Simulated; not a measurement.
AlN: single-point calculation

The run: single-point calculation of AlN (P6₃mc, 4 atoms in the cell). Method and program: DFT, RPBE, plane waves, PAW, no spin polarisation.

The structure derives from an entry of the Crystallography Open Database.

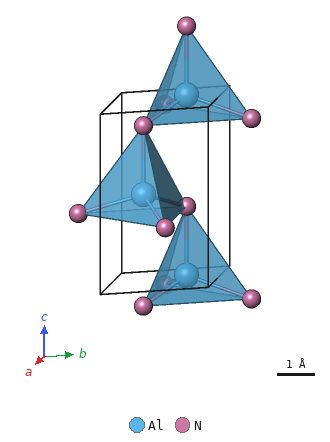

Figure 1. The structure (polyhedral view of the cell of the calculation, seen slightly off an axis; polyhedra are completed across the faces of the cell). An atom can appear more than once, as a periodic image.

Input file:
```yaml
crystal:
  lattice:
    - [3.130230491908, -2.886762633685e-11, 0.0]
    - [-1.565115245929, 2.710859125707, 0.0]
    - [0.0, 0.0, 5.0180689062]
  atoms:
    - { symbol: Al, position: [0.3333333333333, 0.6666666666667, 0.0017302439] }
    - { symbol: Al, position: [0.6666666666667, 0.3333333333333, 0.5017302439] }
    - { symbol: "N", position: [0.3333333333333, 0.6666666666667, 0.3832697561] }
    - { symbol: "N", position: [0.6666666666667, 0.3333333333333, 0.8832697561] }
basis:
  ecutwfc: 420
  ecutrho_ratio: 4
kpoints:
  mp_grid: { grid: [12, 12, 8], shift: [0.5, 0.5, 0.5] }
hamiltonian:
  xc: rpbe
scf:
  occupations: { method: gaussian, width: 0.05 }
output:
  forces: true
  stress: true
  write_density: true
  write_potential: true
  elf: true
  volumetric_format: npy
```

Command:
```bash
dft run input.yaml --threads 4 --pin off --max-ram 7168MiB --backend cpu --events-out ev --progress --plain --runs-dir out
```

Output:
```
Warning: crystal.symmetry: narrowed to the stabiliser of the k-point mesh — unitary ops 12 → 4; excluded 8 operations that carry a point of the 12×12×8 mesh (shift [0.5, 0.5, 0.5]) off the mesh (the run samples exactly the mesh kpoints.mp_grid names, as under crystal.symmetry.detect: false, and its converged state has the mesh's symmetry, not the crystal's; ε∞, the Born charges and the force constants of a linear response (`dielectric:` by the response, `phonons.method: dfpt`) are averaged over those of the crystal's operations that the state keeps within a tolerance, where `mesh_tensors`, `unaveraged_element` or `gamma_mean_max_change_ev_ang2` stands beside them; a row that `dielectric.field_direction` solves alone is averaged likewise, with nothing beside; a Γ-centred mesh of equal divisions is mapped onto itself by every operation and keeps the whole group, as does a half-shifted one under kpoints.further_shifts: images)
Engine: dft, aarch64-unknown-linux-gnu
Pseudopotentials: kind: paw
Pseudopotential: Al, paw, valence charge 3, recommended cutoff 420 eV (normal), Al.paw
Pseudopotential: N, paw, valence charge 5, recommended cutoff 420 eV (normal), N.paw
Functional definition: RPBE
  parameter kappa = 0.804
  parameter beta = 0.06672455060314922
  exchange = rpbe_x(kappa = kappa, mu = beta*pi^2/3)
  correlation = pbe_c(beta = beta)
Crystal: 4 atoms, lattice volume = 42.581 Å³
Basis set: ecut = 420 eV, 833 PW (Γ), exchange–correlation on 48×48×72 points (8 copies of the dense FFT grid, shifted against one another)
Bands: 12, of which v1, the nominal top of the filled ones, is band 8 counted from 1 (7 counted from 0)
Symmetry: 4 space group operations
k-points: 168 of 1152 (time reversal used)
Non-local potential: Al, projectors of the file, l = 0: 2, l = 1: 2, l = 2: 1
Non-local potential: N, projectors of the file, l = 0: 2, l = 1: 2, l = 2: 1
PAW form: soft (Blöchl's): semilocal exchange-correlation on the pseudo side does not see the compensation charge
PAW frozen core: Al, regenerated for the run's functional, and the local potential with it (the file was generated under x = pbe(κ = 0.804, μ = 0.2195149727645171), c = pbe(β = 0.06672455060314922))
PAW frozen core: N, regenerated for the run's functional, and the local potential with it (the file was generated under x = pbe(κ = 0.804, μ = 0.2195149727645171), c = pbe(β = 0.06672455060314922))
PAW one-centre angular grid: Al, 110 points (default); XC on 64 Gauss nodes
PAW one-centre angular grid: N, 110 points (default); XC on 64 Gauss nodes
Initial density: superposition of atomic densities (neutral atoms: chi_scale 0, normalization atom), corrected by the library's trained network
Initial wavefunctions: pseudopotential atomic-orbital guess
Functional: x = rpbe, c = pbe(β = 0.06672455060314922)
SCF iter   1: F=—  HF=-1857.249230 eV  |F-HF|=—  |Δ(HF+E_count)|=         —  Δρ=2.57e-3  dr2=1.96e-3  ethr=1.77e-3  ⟨swp⟩=5.6  Hψ=13211  notcnv=0
preconditioner: auto → none  [insulator: Δε(μ)=4.341 eV  Ē_g=13.077 eV  σ=0.050 eV  W_gap=1.00  n_scr=2 (ndim 8)  ℏωp=22.8 eV  f_vac=0.000  D(μ)=0.00/eV (n_scr^D=0)  ε∞_Penn≈4.0]
SCF iter   2: F=—  HF=-1857.248998 eV  |F-HF|=—  |Δ(HF+E_count)|=   2.32e-4  Δρ=1.29e-3  dr2=3.29e-4  ethr=1.23e-5  ⟨swp⟩=1.9  Hψ=4175  notcnv=0
SCF iter   3: F=—  HF=-1857.248993 eV  |F-HF|=—  |Δ(HF+E_count)|=   4.67e-6  Δρ=1.44e-4  dr2=8.67e-6  ethr=2.06e-6  ⟨swp⟩=2.0  Hψ=3154  notcnv=0
SCF iter   4: F=—  HF=-1857.248756 eV  |F-HF|=—  |Δ(HF+E_count)|=   2.38e-4  Δρ=1.85e-5  dr2=8.00e-8  ethr=6.25e-10  ⟨swp⟩=6.5  Hψ=13858  notcnv=0
iter 5 did not close the SCF: its close was put off for the readings that it lacked (scf_convergence_deferred on its scf_iter line)
SCF iter   5: F=-1857.248756 eV  HF=-1857.248756 eV  |F-HF|=7.55e-9  |Δ(HF+E_count)|=   2.14e-7  Δρ=3.91e-6  dr2=3.76e-9  ethr=5.00e-10  ⟨swp⟩=2.0  Hψ=3308  notcnv=0
SCF iter   6: F=-1857.248756 eV  HF=-1857.248756 eV  |F-HF|=9.78e-11  |Δ(HF+E_count)|=   8.73e-9  Δρ=5.34e-7  dr2=6.05e-11  ethr=2.35e-11  ⟨swp⟩=4.1  Hψ=9798  notcnv=0
SCF 1 converged in 6 iterations: F = -1857.248756 eV  dr2 = 6.05e-11
  greatest PAW one-centre occupation: 0.790 electrons in one spin orbital (limit 2), on the N atom at site 3 (counted from 0), in its partial waves of l = 0
SCF converged after 6 iterations
Free energy (F): -1857.248756 eV
Harris-Foulkes:  -1857.248756 eV  (|F-HF|=9.78e-11)
Internal energy: -1857.248756 eV  (E = F + TS)
E sigma→0 (E₀):  -1857.248756 eV
Fermi energy:    9.160961 eV
--- Per-component energies (eV) ---
  E_band       = 29.676442
  E_kinetic    = 317.788838
  E_local      = -450.371316  (includes V_loc(G=0)·N_el)
  E_nonlocal   = 108.385353
  E_hartree    = 157.094539
  E_xc         = -204.015813
  E_vxc        = -215.558503  (∫ρ·V_xc dr)
  E_paw        = -1198.012151  (= ΣΔE_a)
  E_vpaw       = -44.757221  (= ΣTr[D̂ρ^β])
  E_aug_tail   = 0.000198  (compensation charges beyond the density's cutoff)
  E_ewald      = -588.047301
  E_core_change = -0.071104  (= ΣΔE_core)
  E_smearing   = -0.000000  (= −TS)
  E_closure    = -0.000000  (closes the sum)
  Σ components = -1857.248756   (vs F -1857.248756, Δ=0.00e0)
--- Forces (eV/Å), atoms counted from 1 ---
  atom   1  Al     0.00000916    -0.00000529    -0.00583420
  atom   2  Al    -0.00000916     0.00000529    -0.00583420
  atom   3  N      0.00000245    -0.00000142     0.00581089
  atom   4  N     -0.00000245     0.00000142     0.00581089
  max |Σ_I F_I| component: 4.66e-5 eV/Å
--- Stress (GPa, compression-positive) ---
        3.595154       0.000154       0.000000
        0.000154       3.595331      -0.000000
        0.000000      -0.000000       3.412828
  P = ⅓ Tr σ = 3.5344 GPa (35.344 kbar)
--- Band table (eV; the first three rows and the last of 168) ---
  k-point 0: bands = ["-7.9574", "-5.9759", "1.3226", "5.9408", "6.1169", "6.5250", "6.8381", "6.9921", "11.5312", "13.9586", "17.2983", "17.7169"]
  k-point 1: bands = ["-7.8431", "-6.1855", "1.7054", "6.0002", "6.0421", "6.2260", "6.7783", "6.7810", "11.9946", "14.0158", "17.0619", "17.7074"]
  k-point 2: bands = ["-7.6217", "-6.5333", "2.3916", "5.2436", "6.1110", "6.2792", "6.6069", "6.6775", "12.6665", "14.0307", "16.8083", "17.5815"]
  k-point 167: bands = ["-5.9009", "-5.7532", "1.5509", "1.7710", "5.4507", "5.5195", "5.7802", "5.9077", "12.2245", "12.6524", "16.1402", "16.5938"]
```

File rho_z.tsv:
```
# z_ang	rho[e/angstrom^3]
# format = dft-planar-average/11
# lattice	3.130230492	-0.000000000	0.000000000
# lattice	-1.565115246	2.710859126	0.000000000
# lattice	0.000000000	0.000000000	5.018068906
# sites	4
# site	13	0.000000000	1.807239417	0.008682483
# site	13	1.565115246	0.903619709	2.517716936
# site	7	0.000000000	1.807239417	1.923274046
# site	7	1.565115246	0.903619709	4.432308499
0.000000	3.663342e-1
0.139391	2.701385e-1
0.278782	2.021406e-1
0.418172	1.600602e-1
0.557563	1.403314e-1
0.696954	1.383709e-1
0.836345	1.502178e-1
0.975736	1.750043e-1
1.115126	2.164668e-1
1.254517	2.809612e-1
1.393908	3.745080e-1
1.533299	4.921744e-1
1.672690	6.061224e-1
1.812080	6.852024e-1
1.951471	7.166454e-1
2.090862	6.925283e-1
2.230253	6.089920e-1
2.369644	4.873184e-1
2.509034	3.663342e-1
2.648425	2.701385e-1
2.787816	2.021406e-1
2.927207	1.600602e-1
3.066598	1.403314e-1
3.205988	1.383709e-1
3.345379	1.502178e-1
3.484770	1.750043e-1
3.624161	2.164668e-1
3.763552	2.809612e-1
3.902942	3.745080e-1
4.042333	4.921744e-1
4.181724	6.061224e-1
4.321115	6.852024e-1
4.460506	7.166454e-1
4.599896	6.925283e-1
4.739287	6.089920e-1
4.878678	4.873184e-1
```

File v_z.tsv:
```
# z_ang	v_es[eV]	v_tot[eV]
# format = dft-planar-average/11
# xc	rpbe
# density_cutoff_ev	1680
# datasets	Al=:simpson_from_first_knot:soft:shift=880207	N=:simpson_from_first_knot:soft:shift=176222
# lattice	3.130230492	-0.000000000	0.000000000
# lattice	-1.565115246	2.710859126	0.000000000
# lattice	0.000000000	0.000000000	5.018068906
# sites	4
# site	13	0.000000000	1.807239417	0.008682483
# site	13	1.565115246	0.903619709	2.517716936
# site	7	0.000000000	1.807239417	1.923274046
# site	7	1.565115246	0.903619709	4.432308499
0.000000	1.817858e0	-1.037686e1
0.139391	2.879749e0	-8.456080e0
0.278782	3.312268e0	-7.005243e0
0.418172	3.725826e0	-5.478258e0
0.557563	4.520940e0	-3.771468e0
0.696954	5.803401e0	-2.228037e0
0.836345	7.331435e0	-7.708875e-1
0.975736	8.567788e0	2.264843e-1
1.115126	9.171637e0	4.370824e-1
1.254517	8.787271e0	-5.475228e-1
1.393908	7.121878e0	-3.021887e0
1.533299	4.463871e0	-6.434368e0
1.672690	1.373789e0	-1.014599e1
1.812080	-1.336015e0	-1.333686e1
1.951471	-2.868985e0	-1.534629e1
2.090862	-2.895323e0	-1.578501e1
2.230253	-1.677809e0	-1.469922e1
2.369644	1.232475e-1	-1.264431e1
2.509034	1.817858e0	-1.037686e1
2.648425	2.879749e0	-8.456080e0
2.787816	3.312268e0	-7.005243e0
2.927207	3.725826e0	-5.478258e0
3.066598	4.520940e0	-3.771468e0
3.205988	5.803401e0	-2.228037e0
3.345379	7.331435e0	-7.708875e-1
3.484770	8.567788e0	2.264843e-1
3.624161	9.171637e0	4.370824e-1
3.763552	8.787271e0	-5.475228e-1
3.902942	7.121878e0	-3.021887e0
4.042333	4.463871e0	-6.434368e0
4.181724	1.373789e0	-1.014599e1
4.321115	-1.336015e0	-1.333686e1
4.460506	-2.868985e0	-1.534629e1
4.599896	-2.895323e0	-1.578501e1
4.739287	-1.677809e0	-1.469922e1
4.878678	1.232475e-1	-1.264431e1
```

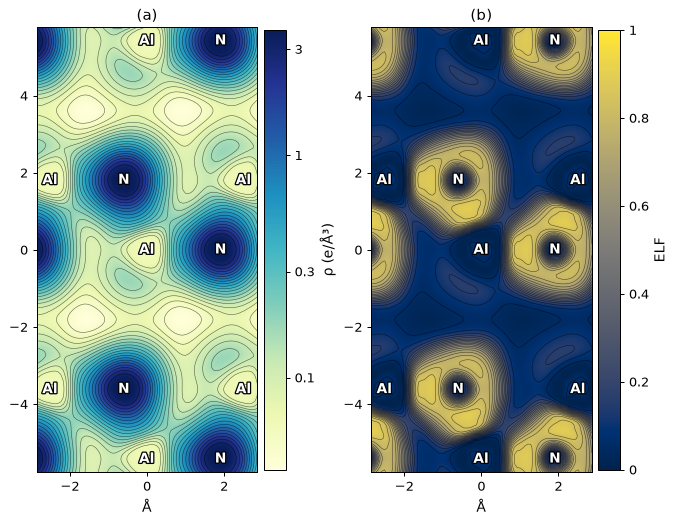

Figure 2. (a) valence pseudo-density; (b) electron localisation function on the (110) plane of the conventional cell. The section cuts through Al and N sites. Away from the nuclei the density in this plane falls to 0.04 e/Å³ at its lowest. The fields are those of the smooth PAW valence density.

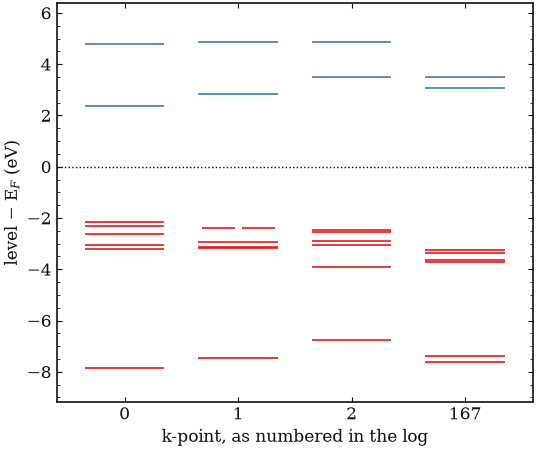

Figure 3. Kohn–Sham levels near the Fermi level (dotted) at the few k-points that the log prints; levels within 0.02 eV of each other stand side by side. Among these points the highest filled and lowest empty levels are 4.54 eV apart; the gap on the full mesh, 4.33 eV, has an edge at a point that isn't printed.

Results in brief:

```json
{"quantity": "outcome", "value": "converged"}
{"quantity": "space group (tolerance 0.01 Å)", "value": "P6₃mc (186)"}
{"quantity": "electrons treated", "value": "16"}
{"quantity": "free energy", "value": "−1857.2488 eV"}
{"quantity": "Fermi energy", "value": "9.161 eV"}
{"quantity": "gap on the k-point mesh", "value": "4.33 eV"}
{"quantity": "pressure", "value": "3.53 GPa"}
{"quantity": "largest force (length of the vector)", "value": "0.006 eV/Å"}
{"quantity": "hardware", "value": "4 threads of Arm Neoverse V2, 24 GiB of memory available, shared host"}
{"quantity": "wall time", "value": "3.2 s (CPU time 12 s)"}
{"quantity": "peak memory", "value": "0.4 GiB"}
```

Settings chosen away from the usual ones: kpoints.mp_grid.shift = [0.5, 0.5, 0.5], hamiltonian.xc = "rpbe". The program warns: the k-point mesh lowers the symmetry that the run can use.
